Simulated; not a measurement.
## Si: single-point calculation

System: Si (slab, 6 atoms in the cell).
Method: DFT PBE, scalar-relativistic, plane waves, PAW, no spin polarisation.

The structure derives from an entry of the Crystallography Open Database. It belongs to a series of runs on one base structure; here: the substrate alone at its places in the stack. Figures and captions count atoms from 1; the log counts them from 0 in places.

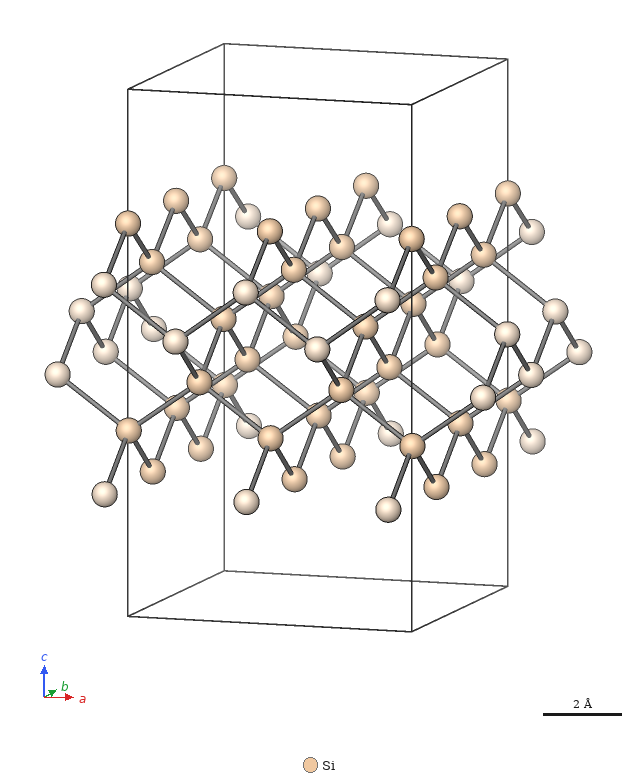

Figure 1. The structure (ball-and-stick view of the 2 × 2 repeat of the cell, with the vacuum cut short, seen slightly off an axis; neighbours outside the cell are drawn fainter). Near neighbours in the crystal (not all of them lie inside the picture): Si has 2 Si at 2.33 to 2.37 Å; Si has 4 Si at 2.33 to 2.38 Å.

### Input file
```yaml
crystal:
  lattice:
    - [3.8677060746, 0.0, 0.0]
    - [0.0, 3.8677060746, 0.0]
    - [0.0, 0.0, 31.0089520701]
  atoms:
    - { symbol: Si, position: [-8.3812e-06, 0.5171266021, 0.2457374997] }
    - { symbol: Si, position: [-3.8772e-06, 0.0176474689, 0.2898823579] }
    - { symbol: Si, position: [0.4999958579, 0.0140344089, 0.3339665803] }
    - { symbol: Si, position: [0.4999979545, 0.5144352031, 0.3778373266] }
    - { symbol: Si, position: [-2.3248e-06, 0.5009664009, 0.4227707698] }
    - { symbol: Si, position: [-1.75e-08, 0.002484757, 0.4648235546] }
basis:
  ecutwfc: 420
kpoints:
  mp_grid: { grid: [7, 7, 1] }
hamiltonian:
  xc: pbe
scf:
  occupations: { method: gaussian, width: 0.05 }
output:
  forces: true
  stress: true
  eigenvalues: true
  write_density: true
  write_potential: true
  elf: true
  volumetric_format: npy
efield:
  axis: 3
  dipole_correction: true
  ramp_width: 0.04
```

Command:
```bash
dft run input.yaml --threads 4 --pin off --max-ram 10240MiB --backend cpu --events-out ev --progress --plain --runs-dir out
```

### Output
```
Warning: the atoms were moved onto the symmetric positions of the space group found under crystal.symmetry.tolerance 1.0e-5 (fractional; no operation is sought that the atoms, as they stand in a round, miss by more than twice it, and no atom is moved by as much as it), and the run uses the moved positions. Before a round's move an operation carried an atom to 3.80e-5 Å from where it should land, the largest such distance. Atom 0 (counting from 0) moved farthest, by 3.24e-5 Å; the longest move in fractions of the cell, of whichever atom, is 0.83 of the tolerance, in 1 round. To run the atoms as typed, lower crystal.symmetry.tolerance until the operations that they miss are no longer found, or set crystal.symmetry.detect: false (a key that needs symmetry detection or time reversal refuses this as the deck is read). The positions used, in the order of the run's atom list: position: [4.60514872763218e-17, 0.5171266021, 0.2457374997]; position: [-2.573201390463839e-17, 0.0176474689, 0.2898823579]; position: [0.5, 0.0140344089, 0.3339665803]; position: [0.5, 0.5144352031, 0.3778373266]; position: [-1.908026416985037e-17, 0.5009664009, 0.4227707698]; position: [3.242230363852648e-17, 0.002484757, 0.4648235546];
Engine: dft, x86_64-unknown-linux-gnu
Pseudopotentials: kind: paw
Pseudopotential: Si, paw, valence charge 4, recommended cutoff 420 eV (normal), Si.paw
Functional definition: PBE
  parameter kappa = 0.804
  parameter beta = 0.06672455060314922
  exchange = pbe_x(kappa = kappa, mu = beta*pi^2/3)
  correlation = pbe_c(beta = beta)
Crystal: 6 atoms, lattice volume = 463.868 Å³
Basis set: ecut = 420 eV, 9151 PW (Γ), exchange–correlation on 54×54×432 points (8 copies of the dense FFT grid, shifted against one another)
Bands: 18, of which v1, the nominal top of the filled ones, is band 12 counted from 1 (11 counted from 0)
Symmetry: 2 space group operations
Space group: Pm (ITA 6), of the structure as read, at distance tolerance 7.7e-5 Å
k-points: 16 of 49 (time reversal used)
Non-local potential: Si, projectors of the file, l = 0: 2, l = 1: 2, l = 2: 2
PAW form: soft (Blöchl's): semilocal exchange-correlation on the pseudo side does not see the compensation charge
PAW one-centre angular grid: Si, 110 points (default); XC on 64 Gauss nodes
Initial density: superposition of atomic densities (neutral atoms: chi_scale 0, normalization atom), corrected by the library's trained network
Initial wavefunctions: pseudopotential atomic-orbital guess
Functional: x = pbe(κ = 0.804, μ = 0.2195149727645171), c = pbe(β = 0.06672455060314922)
SCF iter   1: F=—  HF=-3810.927544 eV  |F-HF|=—  |Δ(HF+E_count)|=         —  Δρ=1.41e-3  dr2=2.56e-2  ethr=1.77e-3  p=0.004 e·Å  D=1.46e-3 V/Å  ΔV_dip=-0.05 eV  dr2_dipole=1.81e-3  V_vac-E_F(+/−)=5.29/5.33 eV  ⟨swp⟩=9.8  Hψ=2271  notcnv=0
efield: sawtooth ramp at fractional position 0.8353 (placed from the atoms, in the widest stretch of the axis that holds none; the zero of the levels goes with the place), width 0.0400; the density the first Hamiltonian is built on has a dipole p = 0.004 e·Å; the dipole correction subtracts the counter field D = 1.46e-3 V/Å, which shifts the + side's vacuum level by -0.05 eV against the − side's; the planar-averaged density in the ramp window peaks in size at 3.4e-7 e/Å³
preconditioner: auto → LDOS  [metal: Δε(μ)=0.012 eV  Ē_g=6.911 eV  σ=0.050 eV  W_gap=0.14  n_scr=28 (ndim 8)  ℏωp=8.4 eV  f_vac=0.639  D(μ)=6.01/eV (n_scr^D=14)  β→1.0]
SCF iter   2: F=—  HF=-3810.926365 eV  |F-HF|=—  |Δ(HF+E_count)|=   1.18e-3  Δρ=5.88e-4  dr2=8.21e-3  ethr=1.07e-4  p=0.005 e·Å  D=1.87e-3 V/Å  ΔV_dip=-0.06 eV  dr2_dipole=6.41e-7  V_vac-E_F(+/−)=5.33/5.39 eV  ⟨swp⟩=2.6  Hψ=638  notcnv=0  defer=18
SCF iter   3: F=—  HF=-3810.926180 eV  |F-HF|=—  |Δ(HF+E_count)|=   1.85e-4  Δρ=2.91e-4  dr2=2.53e-3  ethr=3.42e-5  p=0.005 e·Å  D=1.88e-3 V/Å  ΔV_dip=-0.06 eV  dr2_dipole=6.73e-6  V_vac-E_F(+/−)=5.32/5.38 eV  ⟨swp⟩=2.1  Hψ=414  notcnv=0  defer=18
SCF iter   4: F=—  HF=-3810.926000 eV  |F-HF|=—  |Δ(HF+E_count)|=   1.80e-4  Δρ=1.51e-4  dr2=8.42e-4  ethr=1.05e-5  p=0.005 e·Å  D=1.97e-3 V/Å  ΔV_dip=-0.06 eV  dr2_dipole=1.25e-6  V_vac-E_F(+/−)=5.32/5.38 eV  ⟨swp⟩=1.6  Hψ=368  notcnv=0  defer=18
SCF iter   5: F=—  HF=-3810.925904 eV  |F-HF|=—  |Δ(HF+E_count)|=   9.60e-5  Δρ=3.84e-5  dr2=4.86e-5  ethr=3.51e-6  p=0.005 e·Å  D=2.02e-3 V/Å  ΔV_dip=-0.06 eV  dr2_dipole=3.83e-9  V_vac-E_F(+/−)=5.31/5.37 eV  ⟨swp⟩=2.0  Hψ=301  notcnv=0  defer=18
SCF iter   6: F=—  HF=-3810.925876 eV  |F-HF|=—  |Δ(HF+E_count)|=   2.75e-5  Δρ=1.38e-5  dr2=4.15e-6  ethr=2.02e-7  p=0.005 e·Å  D=2.04e-3 V/Å  ΔV_dip=-0.06 eV  dr2_dipole=1.87e-7  V_vac-E_F(+/−)=5.31/5.37 eV  ⟨swp⟩=2.6  Hψ=425  notcnv=0  defer=18
SCF iter   7: F=—  HF=-3810.925877 eV  |F-HF|=—  |Δ(HF+E_count)|=   1.36e-7  Δρ=4.49e-6  dr2=4.77e-7  ethr=1.73e-8  p=0.005 e·Å  D=2.04e-3 V/Å  ΔV_dip=-0.06 eV  dr2_dipole=9.28e-8  V_vac-E_F(+/−)=5.31/5.37 eV  ⟨swp⟩=2.5  Hψ=447  notcnv=0  defer=18
SCF iter   8: F=-3810.925877 eV  HF=-3810.925877 eV  |F-HF|=4.49e-8  |Δ(HF+E_count)|=   1.27e-7  Δρ=1.65e-6  dr2=6.95e-8  ethr=4.17e-10  p=0.005 e·Å  D=2.05e-3 V/Å  ΔV_dip=-0.06 eV  dr2_dipole=1.89e-8  V_vac-E_F(+/−)=5.31/5.37 eV  ⟨swp⟩=16.9  Hψ=2642  notcnv=0
SCF 1 converged in 8 iterations: F = -3810.925877 eV  dr2 = 6.95e-8
  greatest PAW one-centre occupation: 0.699 electrons in one spin orbital (limit 2), on the Si atom at site 0 (counted from 0), in its partial waves of l = 0
WARN: The input density's exchange-correlation potential varies sharply where the density is thin. Do not read a vacuum level from v_tot or v_xc, or from such a field of the output density. On a cell that repeats whose density bears no net charge and no dipole along the vacuum's axis use v_es (v_loc + v_h of the components); under efield.dipole_correction with no amplitude use v_es + v_field, which holds any external_charges[].barrier, or the levels of the report's work_function block, which leave it out; under a non-zero efield.amplitude the vacuum is tilted and has no level; on a cell that repeats and bears such a dipole with no correction it is tilted too, and efield.dipole_correction with no amplitude gives each side of its ramp a level where efield: is served; in a cell that repeats whose density bears a net charge (total_charge, or a fill off its count) it is curved and has none; of a slab under crystal.periodic whose density bears no net charge use v_es, which has a level on each side, short of where the two are joined; of another it falls or rises all the way out and has none; of a slab beside external_charges read slab_vacuum_level instead, which it has where they leave it neutral. The grid or the basis barely resolves most such structure, and the values can differ between equally converged runs; as a rule a tighter scf.convergence.dr2_threshold does not remove it. Where the density itself ripples (under the LDA too) a higher basis.ecutwfc lessens it. The files hold the spikes' plane waves up to the density's cutoff. Files: v_tot and the like, and their columns of v_z.tsv (output.write_potential); v_xc and the like, and their columns of v_comp_z.tsv (output.write_potential_components); where files of the output density stand in their place, no point of their own thin density is over the threshold below, and this is of outcome.potential() and, of a run that writes arrays (npy), the arrays of these names. Measured: with its Gaussian average of σ = 0.25 Å subtracted twice, the exchange-correlation potential is over 0.1 eV at 6 of the grid points where the equally averaged density (valence and model cores) is under 1e-3 e/Å³, and 0.115 eV at the most among them, at an averaged density of 7.8e-8 e/Å³. See output.write_potential in the manual, Limitations
SCF converged after 8 iterations
Free energy (F): -3810.925877 eV
Harris-Foulkes:  -3810.925877 eV  (|F-HF|=4.49e-8)
Internal energy: -3810.918128 eV  (E = F + TS)
E sigma→0 (E₀):  -3810.922002 eV
Entropy (-TS):   -0.007749 eV (-1.291 meV/atom)
Fermi energy:    -2.355706 eV
Dipole field:    D = 0.002172 V/Å  (p = 0.005567 e·Å, saw-weighted, corrected)
Work function:   Φ+ = 5.3048 eV   Φ− = 5.3722 eV
Levels:          The Fermi level and band energies are counted from a zero that moves with the ramp; work functions are not
--- Per-component energies (eV) ---
  E_band       = -163.632166
  E_kinetic    = 231.848697
  E_local      = -9848.304193  (includes V_loc(G=0)·N_el)
  E_nonlocal   = 156.018198
  E_hartree    = 4791.501192
  E_xc         = -325.843950
  E_vxc        = -273.017639  (∫ρ·V_xc dr)
  E_paw        = -3074.929741  (= ΣΔE_a)
  E_vpaw       = -13.174672  (= ΣTr[D̂ρ^β])
  E_aug_tail   = 0.000041  (compensation charges beyond the density's cutoff)
  E_efield     = 0.000006  (sawtooth field / dipole correction)
  E_vefield    = -0.000886  (∫n·V_field dr)
  E_ewald      = 4258.791623
  E_smearing   = -0.007749  (= −TS)
  E_closure    = 0.000000  (closes the sum)
  Σ components = -3810.925877   (vs F -3810.925877, Δ=0.00e0)
--- Forces (eV/Å), atoms counted from 1 ---
  atom   1  Si     0.00000000     0.00503093     0.06687968
  atom   2  Si     0.00000000    -0.01121493    -0.14726411
  atom   3  Si     0.00000000     0.00395982     0.14194045
  atom   4  Si     0.00000000    -0.02935644    -0.01004788
  atom   5  Si     0.00000000     0.07706874    -0.35347877
  atom   6  Si     0.00000000    -0.04548656     0.30195918
  max |Σ_I F_I| component: 1.14e-5 eV/Å
--- Stress (GPa, compression-positive) ---
       -1.048241       0.000000       0.000000
        0.000000      -0.145797      -0.003736
        0.000000      -0.003736       0.088605
  P = ⅓ Tr σ = -0.3685 GPa (-3.685 kbar)
--- Band table (eV; the first three rows and the last of 16) ---
  k-point 0: bands = ["-13.6511", "-12.5002", "-10.7294", "-8.4169", "-5.8102", "-4.7096", "-4.6285", "-3.8106", "-3.5248", "-3.1729", "-2.7313", "-1.9305", "-1.1466", "-1.0929", "-0.7480", "-0.1376", "0.2113", "0.3053"]
  k-point 1: bands = ["-13.4806", "-12.3442", "-10.5468", "-8.5655", "-6.2771", "-5.4308", "-4.4998", "-4.3349", "-4.1672", "-3.4432", "-2.6197", "-2.1069", "-0.8362", "-0.5978", "-0.0654", "0.2306", "0.5823", "0.8003"]
  k-point 2: bands = ["-12.9854", "-11.9318", "-10.0190", "-9.2042", "-7.5839", "-6.1102", "-5.7735", "-4.1406", "-4.1236", "-3.2791", "-3.0774", "-2.4102", "-0.3984", "-0.2053", "0.0210", "0.2058", "1.2023", "1.4137"]
  k-point 15: bands = ["-10.7800", "-10.2510", "-9.7999", "-9.3156", "-8.7041", "-8.5609", "-5.8020", "-5.7463", "-5.1150", "-5.0037", "-3.1925", "-3.0891", "-2.7581", "-2.5306", "-0.0456", "0.0199", "0.7484", "0.8147"]
```

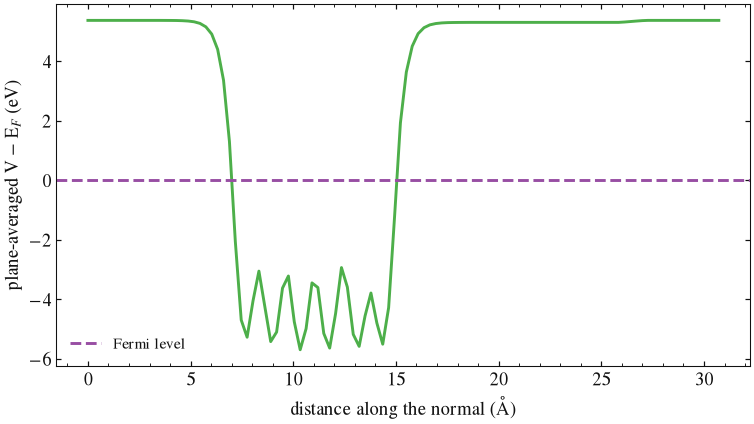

Figure 2. Plane average of the electrostatic potential energy of an electron across the cell, from the Fermi level. The vacuum level lies 5.30 eV above the Fermi level on the upper side and 5.37 eV on the lower.

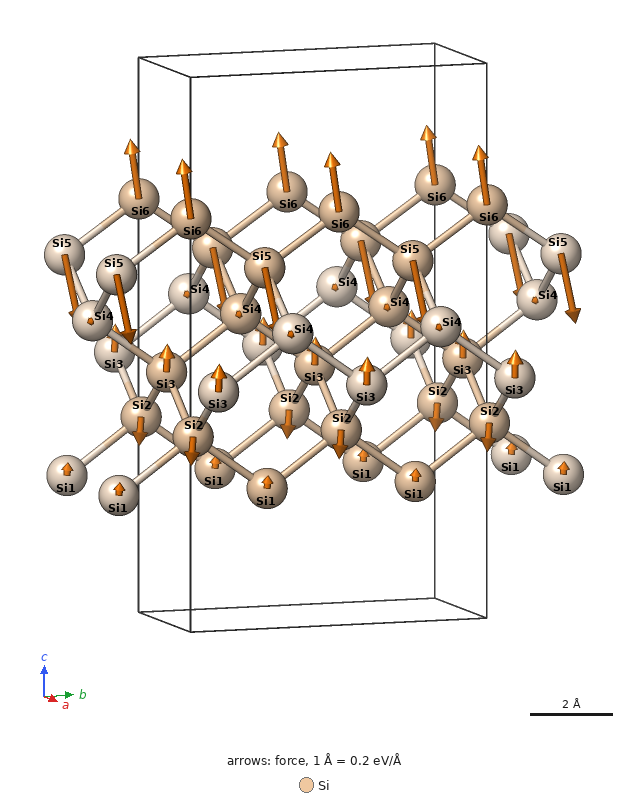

Figure 3. Forces on the atoms as orange arrows (ball-and-stick view of the 1 × 2 repeat of the cell, with the vacuum cut short, seen slightly off an axis; neighbours outside the cell are drawn fainter; atoms are numbered from 1 in the order of the input). The largest act on Si5 (0.36 eV/Å); Si6 (0.31 eV/Å); Si2 (0.15 eV/Å); Si3 (0.14 eV/Å). The geometry is not a stationary point of this energy.

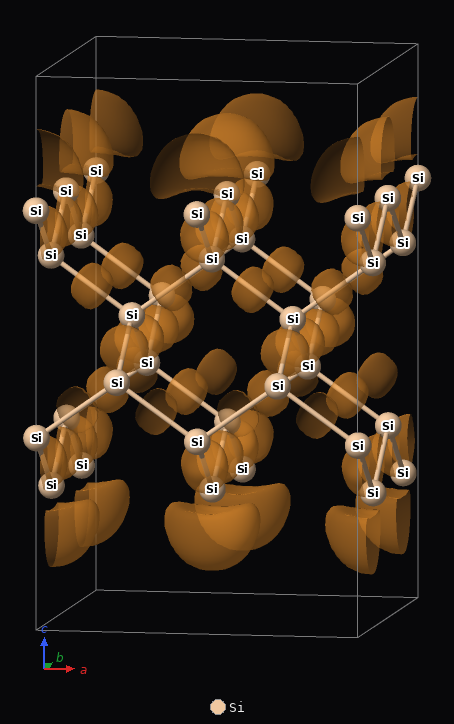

Figure 4. Isosurface of the electron localisation function at 0.85 (orange), seen slightly off an axis. Core shells and regions of very low density are left out. Sticks mark near contacts. Counts are for one cell; the picture repeats the cell along the surface. Si–Si (2.37 Å): the ELF peaks at about 0.95 between the atoms (a covalent bond). In a PAW calculation such maps are meaningful between the atoms, not at the nuclei.

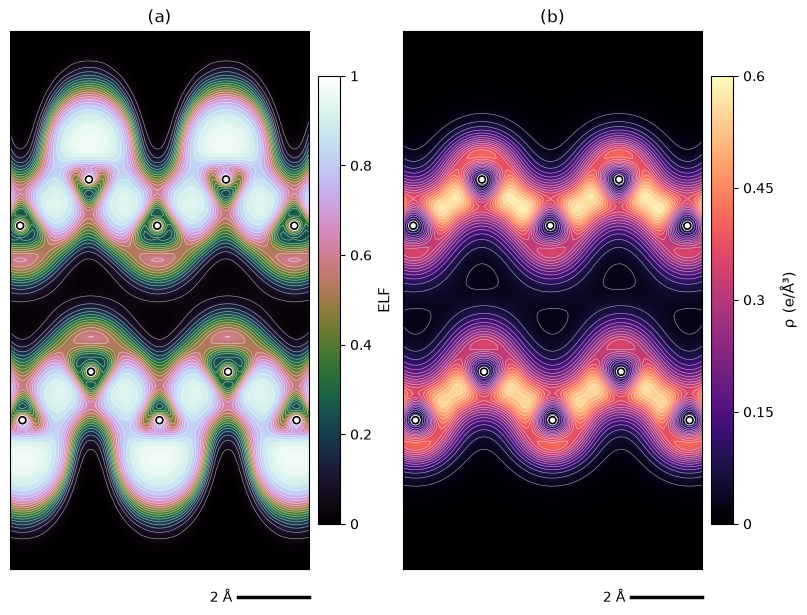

Figure 5. (a) electron localisation function; (b) valence charge density (pseudo) on the (100) plane of the calculation cell, a cut from vacuum to vacuum. Circles mark the nuclei in the plane (Si). Atoms in the plane: Si. The density dies away to nearly zero in the vacuum.

### Key numbers

- outcome: converged
- electrons treated: 24
- free energy: −3810.9259 eV
- work function, top face: 5.30 eV
- work function, bottom face: 5.37 eV
- Fermi energy: −2.356 eV
- gap on the k-point mesh: none (metallic)
- work function (upper face): 5.30 eV
- largest force (length of the vector): 0.362 eV/Å
- hardware: 4 threads of Intel Xeon (Granite Rapids), 32 GiB of memory available, shared host
- wall time: 2.7 s (CPU time 9.7 s)
- peak memory: 0.72 GiB

### Remarks

The program warns: the structure was made exactly symmetric; the exchange-correlation potential is rough where the density is thin.
